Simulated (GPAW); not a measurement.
# AlAs: which peaks come from the k-mesh?

AlAs in the cubic space group F4̄3m; a = 5.661 Å. Two runs with PBE in GPAW differ in the mesh of k-points alone. The plot shows ε₂, with Lorentzian lines of 0.24 eV full width.

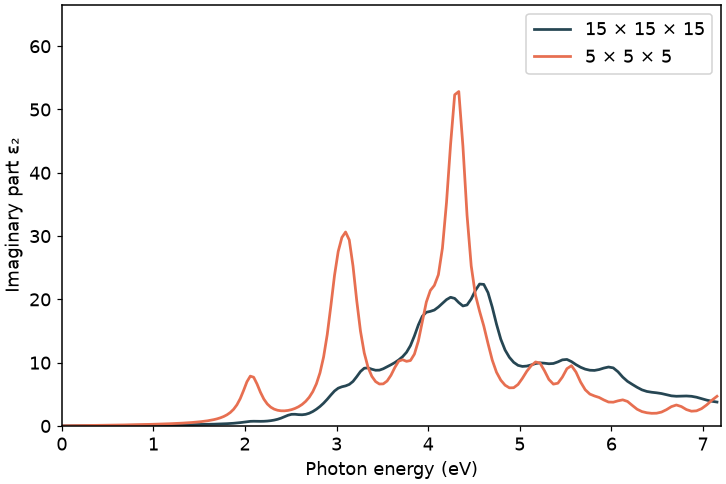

The two curves differ by up to 63 % of the tallest peak. The coarse mesh has peaks at 2.1, 3.1 and 4.3 eV where the fine one gives less than two thirds of the height. With few points each transition shows as a line of its own, so such peaks belong largely to the sampling, not to the crystal. The finer curve still shows ripples too, so it isn't settled either. The dielectric constant ε∞ changes as well, from 11.39 to 8.53.

Unless a measurement is named, the values are calculated.

Measured cost of this study's runs, whether or not they are used above (GPAW, PBE, AlAs, 2 atoms, cutoff 550 eV), all on 1 thread of Arm Neoverse V2, shared host:

| run | k-mesh | local-field cutoff | wall time |
| --- | --- | --- | --- |
| SCF | 7×7×7 | – | 4.3 s |
| states at fixed density | 5×5×5 | – | 12 s |
| dielectric function | 5×5×5 | 70 eV | 2.6 s |
| states at fixed density | 15×15×15 | – | 1.9 min |
| dielectric function | 15×15×15 | 70 eV | 9.8 s |

Each time is that of one step. Some steps read the files of earlier runs, which need not all be listed here.
